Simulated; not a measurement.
# Simulated emission lines of HfSeS trilayer

HfSeS trilayer, a = 3.702 Å in the plane. A PBEsol calculation by the program (a plane-wave cutoff of 420 eV and 12 × 12 × 1 k-points). Each emission line was made from the density of states around the emitting atom, broadened by 0.3 eV (Gaussian, full width), by the core hole's lifetime and by 0.05 eV more for each eV of depth, for the lifetime of the hole that is left in the band, without transition matrix elements; energies count from the valence-band top, not from the core level.

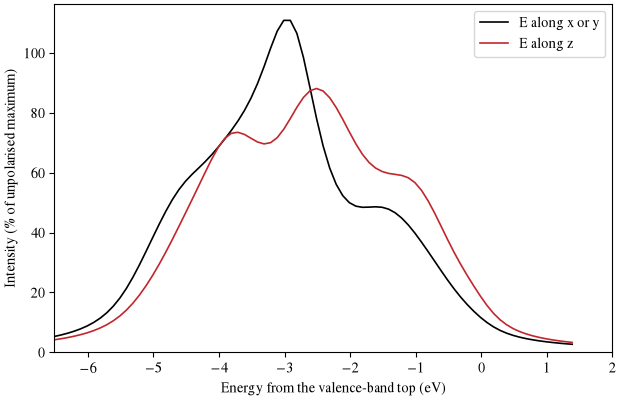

Peaks of over 60 % of a curve's maximum lie at −3.0 eV with E along x or y; −3.7 and −2.5 eV with E along z. The S K-beta line shows p states of S, and light polarised along an axis picks the p orbitals that point along it. The difference between the curves is the anisotropy of these orbitals in the crystal.

Spin–orbit coupling is left out; with Hf it would split and shift some states.

The run (SCF, states at listed k-points and DOS, PBEsol, HfSeS, 9 atoms, k-mesh 12×12×1, cutoff 420 eV) took 69 s on 4 threads of Arm Neoverse V2, shared host.
